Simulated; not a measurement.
# The band structure of MoTe₂

Three layers of MoTe₂, a = 3.556 Å in the plane. These bands were computed with PBE and spin–orbit coupling (a plane-wave cutoff of 420 eV and 12 × 12 × 1 k-points). Dots are the computed points. Zero is the top of the valence band.

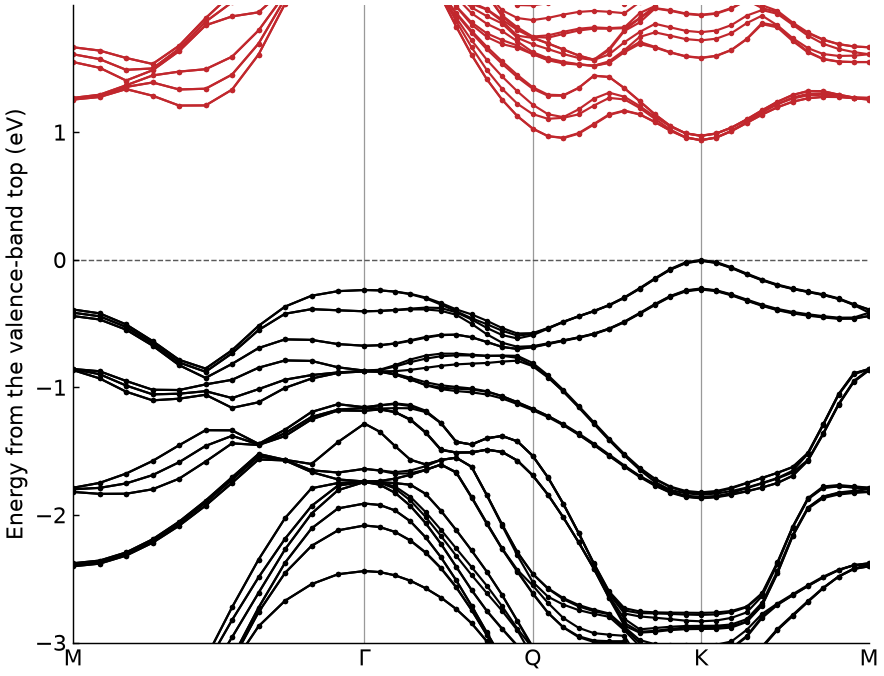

Both band edges lie at K on this path. The smallest gap on the path, 0.94 eV, is a vertical one to within 0.01 eV. PBE as a rule gives too small a gap, so the measured one is probably larger.

| point | highest filled (eV) | lowest empty (eV) | difference (eV) |
| --- | --- | --- | --- |
| M | −0.39 | 1.26 | 1.65 |
| Γ | −0.24 | 2.56 | 2.80 |
| Q | −0.57 | 1.03 | 1.60 |
| K | 0.00 | 0.94 | 0.94 |

Some of these levels lie outside the frame of the plot.

Measured cost: 9.1 min on 4 threads of Arm Neoverse V2, shared host (SCF and bands, PBE, spin-orbit, Te2Mo, 9 atoms, k-mesh 12×12×1, cutoff 420 eV).
